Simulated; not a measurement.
# How HfS₂ expands on heating

HfS₂ in the trigonal space group P3̄m1, a = 3.557 Å and c = 5.680 Å. Computed with LDA phonons from the program in the quasi-harmonic approximation.

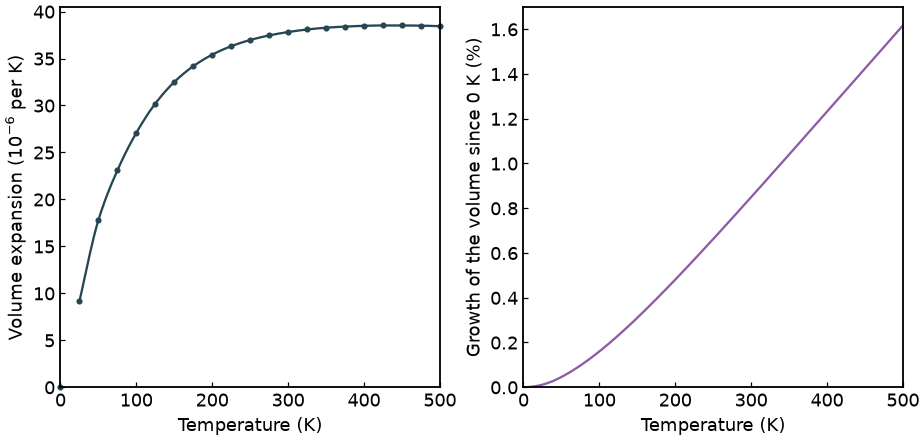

At 300 K the volume grows by 37.8 × 10⁻⁶ per kelvin. From 0 to 500 K the volume grows by 1.62 % in all. The quasi-harmonic approximation behind this lets the phonons depend on the volume and on nothing else, which fails near melting.

Run time: 24 s on 1 × NVIDIA GB200 (shared by up to 2 runs) with 18 threads of Arm Neoverse V2, shared host (DFPT phonons, LDA, HfS2, 3 atoms, k-mesh 9×9×6, cutoff 420 eV, q-mesh 3×3×2).
